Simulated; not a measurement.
# InH₃ (triplet): correlated methods under varied settings at distance In1–H2 = 2.753 Å

What do other methods and options give for InH₃ (triplet) at this geometry, and how long do they take?

The runs use an electronic-structure code, Gaussian basis; the settings change from run to run.

32 further runs of the same task are left out: 6 for a known fault of the program, 20 that didn't finish, 6 set aside as unsound or not needed.

**1. The geometry**

The geometry derives from a PBE0/def2-TZVP stationary point (not a proven minimum). One bond is set to the value named and the two fragments are kept rigid. No spin-orbit coupling is included. Elements past krypton take def2 core potentials.

4 atoms, charge 0, spin multiplicity 3.

Atoms are counted from 1 here; the program's logs count them from 0.

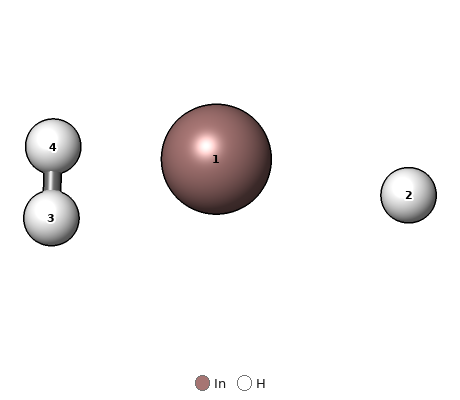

The structure; indium brown, hydrogen white; atoms are numbered from 1 in the order of the file.

Coordinates:

```xyz
4
charge 0, multiplicity 3
In    0.0000    0.0255   -0.0373
H     0.0000   -2.7022   -0.4100
H     0.3845   -0.0986    2.3299
H    -0.3845   -0.0986    2.3299
```

**2. HF/def2-SVPD**

in.yaml reads:

```yaml
crystal:
  periodic: [false, false, false]
  atoms:
    - {symbol: In, position_ang: [0.000000, 0.025453, -0.037308]}
    - {symbol: H, position_ang: [0.000000, -2.702209, -0.409957]}
    - {symbol: H, position_ang: [0.384545, -0.098621, 2.329896]}
    - {symbol: H, position_ang: [-0.384545, -0.098621, 2.329896]}
basis:
  gaussian: {orbitals: def2-SVPD}
magnetization: {spin_polarized: false, initial_magnetization: 2}
hamiltonian: {xc: hf}
output: {orbitals: {seedname: orbitals}}
```

On the command line:

```sh
$ dft run in.yaml --threads 1 --pin off --events-out ev --progress --plain --max-ram 2393MiB
```

The program printed:

```text
Functional definition: HF
  name "HF"
  cite "Fock, Z. Phys. 61, 126 (1930) doi:10.1007/BF01340294"
  parent pbe
  exchange = exact_x
  correlation = 0
665 factors; integrals over basis functions are off by at most 2.9e-4 eV
mean field evaluation 1: about -5191.5052 eV, gradient 6.9e0 eV
mean field evaluation 2: about -5191.5086 eV, gradient 6.9e0 eV
mean field evaluation 4: about -5192.4756 eV, gradient 1.1e0 eV
mean field evaluation 8: about -5192.4869 eV, gradient 2.5e-1 eV
mean field evaluation 16: about -5191.5423 eV, gradient 4.8e0 eV
mean field evaluation 32: about -5191.5421 eV, gradient 4.8e0 eV
mean field evaluation 64: about -5191.6740 eV, gradient 5.0e-1 eV
mean field evaluation 96: about -5192.4876 eV, gradient 1.2e-5 eV
mean field -5192.48758358 eV, -190.8203991022 hartree, gradient 1.2e-5 eV, S^2 2.000000; 3 other end points of the search recorded, 0 dependent functions left out
reference -5192.48758358 eV, -190.8203991022 hartree; 13, 11 occupied and 43, 45 virtual orbitals, 665 factors
Total energy: -5192.48758358 eV, -190.8203991022 hartree
```

Run time: 3.4 s. Hardware: 1 thread of AMD EPYC, shared host.

**3. CASSCF(2,5)/def2-SVP**

Edit in.yaml of step 2 so:

```diff
@@ -8,5 +8,6 @@
 basis:
-  gaussian: {orbitals: def2-SVPD}
+  gaussian: {orbitals: def2-SVP}
 magnetization: {spin_polarized: false, initial_magnetization: 2}
-hamiltonian: {xc: hf}
-output: {orbitals: {seedname: orbitals}}
+correlation: {active_space: {window: {electrons: 2, orbitals: 5}}}
+accuracy: high
+output: {forces: true}
```

Same command.

The program printed, cut to the lines that bear on the results:

```text
Functional definition: HF
  name "HF"
  cite "Fock, Z. Phys. 61, 126 (1930) doi:10.1007/BF01340294"
  parent pbe
[...]
948 factors; integrals over basis functions are off by at most 2.8e-9 eV
[...]
mean field -5192.46757926 eV, -190.8196639570 hartree, gradient 1.5e-8 eV, S^2 2.000000; 9 other end points of the search recorded, 0 dependent functions left out
reference -5192.46757926 eV, -190.8196639570 hartree; 13, 11 occupied and 28, 30 virtual orbitals, 948 factors
state -5192.47387749 eV, -190.8198954127 hartree
[...]
Total energy: -5192.47387749 eV, -190.8198954127 hartree
Atom 0 at     0.000000     0.025453    -0.037308 Å, force     0.000000     0.132566    -0.795369 eV/Å
Atom 1 at     0.000000    -2.702209    -0.409957 Å, force     0.000000    -0.077479     0.001093 eV/Å
Atom 2 at     0.384545    -0.098621     2.329896 Å, force    -0.537549    -0.027543     0.397138 eV/Å
Atom 3 at    -0.384545    -0.098621     2.329896 Å, force     0.537549    -0.027543     0.397138 eV/Å
Dipole moment:    -0.000000    -0.044223     0.180181 e Å
```

Run time: 20 s. Hardware: 1 thread of AMD EPYC, shared host.

From the report: 25 determinants; active occupations 1.00, 1.00, 0.00, 0.00, 0.00.

**4. BCCD(T) on UHF/def2-SVP**

Edit in.yaml of step 3 so:

```diff
@@ -9,5 +9,3 @@
   gaussian: {orbitals: def2-SVP}
-magnetization: {spin_polarized: false, initial_magnetization: 2}
-correlation: {active_space: {window: {electrons: 2, orbitals: 5}}}
-accuracy: high
-output: {forces: true}
+magnetization: {spin_polarized: true, initial_magnetization: 2}
+correlation: {method: bccd_t, electrons: outside_noble_gas, diis_vectors: 2}
```

Same command.

The program printed, cut to the lines that bear on the results:

```text
Functional definition: HF
  name "HF"
  cite "Fock, Z. Phys. 61, 126 (1930) doi:10.1007/BF01340294"
  parent pbe
[...]
494 factors; integrals over basis functions are off by at most 5.9e-4 eV
[...]
mean field -5192.57382513 eV, -190.8235684204 hartree, gradient 2.5e-6 eV, S^2 2.038578; 12 other end points of the search recorded, 0 dependent functions left out
determinant -5192.57382513 eV, -190.8235684204 hartree, with singles and doubles -5194.69537448 eV, -190.9015339213 hartree
determinant -5191.74226190 eV, -190.7930090354 hartree, with singles and doubles -5193.86614939 eV, -190.8710604611 hartree
determinant -5191.29289645 eV, -190.7764951597 hartree, with singles and doubles -5193.49863221 eV, -190.8575544538 hartree
determinant -5190.62949828 eV, -190.7521157269 hartree, with singles and doubles -5191.92089153 eV, -190.7995735535 hartree
determinant -5190.59917020 eV, -190.7510011905 hartree, with singles and doubles -5192.91178998 eV, -190.8359883998 hartree
9 core orbitals not correlated: weight in the atoms' cores, before any rotation towards them, 0.998 or more for the frozen orbitals, at most 0.002 for the correlated occupied ones
reference -5192.57382513 eV, -190.8235684204 hartree; 4, 2 occupied and 28, 30 virtual orbitals, 494 factors
second order -1.51722722 eV of doubles, -0.00000000 eV of singles
cycle   1  -2.09988869 eV  change   -8.4e-2 eV  update   1.6e-2
[...]
cycle  16  -2.10482917 eV  change    3.8e-6 eV  update   6.0e-6
perturbative correction -0.02770077 eV, -0.0010179846 hartree
Total energy: -5194.70635507 eV, -190.9019374504 hartree
```

It took 11 s on 1 thread of AMD EPYC, shared host.

From the report: ⟨S²⟩ of the determinant 2.039 (pure triplet: 2.00); correlation -2.1325 eV; largest double amplitude 0.10.

**5. CCSD on UHF/def2-SVP**

Edit in.yaml of step 4 so:

```diff
@@ -10,2 +10,3 @@
 magnetization: {spin_polarized: true, initial_magnetization: 2}
-correlation: {method: bccd_t, electrons: outside_noble_gas, diis_vectors: 2}
+hamiltonian: {pseudopotentials: {relativity: scalar}}
+correlation: {method: ccsd, electrons: outside_noble_gas}
```

Launched as before.

The program printed, cut to the lines that bear on the results:

```text
Functional definition: HF
  name "HF"
  cite "Fock, Z. Phys. 61, 126 (1930) doi:10.1007/BF01340294"
  parent pbe
[...]
494 factors; integrals over basis functions are off by at most 5.9e-4 eV
[...]
mean field -5192.57405904 eV, -190.8235770168 hartree, gradient 2.5e-6 eV, S^2 2.038575; 12 other end points of the search recorded, 0 dependent functions left out
determinant -5192.57405904 eV, -190.8235770168 hartree, with singles and doubles -5194.69569389 eV, -190.9015456593 hartree
determinant -5191.74251652 eV, -190.7930183925 hartree, with singles and doubles -5193.86649151 eV, -190.8710730338 hartree
determinant -5191.29314534 eV, -190.7765043065 hartree, with singles and doubles -5193.49897116 eV, -190.8575669101 hartree
determinant -5190.62966443 eV, -190.7521218328 hartree, with singles and doubles -5191.92115804 eV, -190.7995833473 hartree
determinant -5190.59929437 eV, -190.7510057536 hartree, with singles and doubles -5192.92620389 eV, -190.8365181010 hartree
9 core orbitals not correlated: weight in the atoms' cores, before any rotation towards them, 0.998 or more for the frozen orbitals, at most 0.002 for the correlated occupied ones
reference -5192.57405904 eV, -190.8235770168 hartree; 4, 2 occupied and 28, 30 virtual orbitals, 494 factors
second order -1.51727915 eV of doubles, -0.00000000 eV of singles
cycle   1  -2.09805612 eV  change   -8.2e-2 eV  update   1.6e-2
[...]
cycle  10  -2.10647368 eV  change   -8.3e-7 eV  update   7.1e-6
Total energy: -5194.68053273 eV, -190.9009884967 hartree
Relativity: scalar
```

Run time: 7 s. Hardware: 1 thread of AMD EPYC, shared host.

From the report: ⟨S²⟩ of the determinant 2.039 (pure triplet: 2.00); correlation -2.1065 eV; T1 0.019; largest double amplitude 0.10.

**6. CCSD/def2-mTZVP**

Edit in.yaml of step 5 so:

```diff
@@ -8,5 +8,6 @@
 basis:
-  gaussian: {orbitals: def2-SVP}
-magnetization: {spin_polarized: true, initial_magnetization: 2}
-hamiltonian: {pseudopotentials: {relativity: scalar}}
+  gaussian: {orbitals: def2-mTZVP}
+magnetization: {spin_polarized: false, initial_magnetization: 2}
+hamiltonian: {xc: {name: r2SCAN}}
 correlation: {method: ccsd, electrons: outside_noble_gas}
+accuracy: high
```

Same command.

The program printed, cut to the lines that bear on the results:

```text
Functional definition: r2SCAN
  name "r2SCAN"
  cite "Furness, Kaplan, Ning, Perdew & Sun, J. Phys. Chem. Lett. 11, 8208 (2020) doi:10.1021/acs.jpclett.0c02405"
  cite "Furness, Kaplan, Ning, Perdew & Sun, J. Phys. Chem. Lett. 11, 9248 (2020) doi:10.1021/acs.jpclett.0c03077"
  parent r2scan
[...]
989 factors; integrals over basis functions are off by at most 3.2e-9 eV
[...]
mean field -5220.53693698 eV, -191.8511938268 hartree, gradient 2.3e-8 eV, S^2 2.000000; 7 other end points of the search recorded, 0 dependent functions left out
[...]
9 core orbitals not correlated: weight in the atoms' cores, before any rotation towards them, 0.998 or more for the frozen orbitals, at most 0.002 for the correlated occupied ones
reference -5192.07067707 eV, -190.8050780704 hartree; 4, 2 occupied and 32, 34 virtual orbitals, 989 factors
second order -1.43021622 eV of doubles, -0.23590652 eV of singles
cycle   1  -2.03836137 eV  change   -3.7e-1 eV  update   6.2e-2
[...]
cycle  27  -2.22602211 eV  change  -5.1e-11 eV  update  5.3e-10
Total energy: -5194.29669918 eV, -190.8868828743 hartree
```

It took 50 s on 1 thread of AMD EPYC, shared host; peak memory 0.28 GiB.

From the report: correlation -2.2260 eV; T1 0.036; largest double amplitude 0.08. The orbitals are Kohn-Sham ones, so correlation energy and T1 don't compare with those on Hartree-Fock orbitals.

**7. CCSDT(Q)/B on ROHF/def2-mTZVP**

Edit in.yaml of step 6 so:

```diff
@@ -10,4 +10,3 @@
 magnetization: {spin_polarized: false, initial_magnetization: 2}
-hamiltonian: {xc: {name: r2SCAN}}
-correlation: {method: ccsd, electrons: outside_noble_gas}
+correlation: {method: ccsdt_q_b, electrons: outside_noble_gas, diis_vectors: 2}
 accuracy: high
```

The command is unchanged.

The program printed, cut to the lines that bear on the results:

```text
Functional definition: HF
  name "HF"
  cite "Fock, Z. Phys. 61, 126 (1930) doi:10.1007/BF01340294"
  parent pbe
[...]
989 factors; integrals over basis functions are off by at most 3.2e-9 eV
[...]
mean field -5192.48495409 eV, -190.8203024701 hartree, gradient 1.1e-8 eV, S^2 2.000000; 11 other end points of the search recorded, 0 dependent functions left out
[...]
determinant -5192.48495409 eV, -190.8203024701 hartree, with singles and doubles -5194.48859056 eV, -190.8939347523 hartree
determinant -5191.72857972 eV, -190.7925062246 hartree, with singles and doubles -5193.68949698 eV, -190.8645686049 hartree
determinant -5191.25567120 eV, -190.7751271573 hartree, with singles and doubles -5193.32581294 eV, -190.8512034630 hartree
9 core orbitals not correlated: weight in the atoms' cores, before any rotation towards them, 0.998 or more for the frozen orbitals, at most 0.002 for the correlated occupied ones
reference -5192.48495409 eV, -190.8203024701 hartree; 4, 2 occupied and 32, 34 virtual orbitals, 989 factors
second order -1.36516405 eV of doubles, -0.05137204 eV of singles
cycle   1  -1.78520976 eV  change   -3.7e-1 eV  update   6.4e-2
[...]
cycle  52  -2.02820387 eV  change  -8.9e-11 eV  update  5.9e-10
perturbative correction -0.00051814 eV, -0.0000190414 hartree
Total energy: -5194.51367610 eV, -190.8948566288 hartree
```

It took 51 s on 1 thread of AMD EPYC, shared host.

From the report: correlation -2.0287 eV; T1 0.032; largest double amplitude 0.09.

(Part 1 of 2 ends here.)
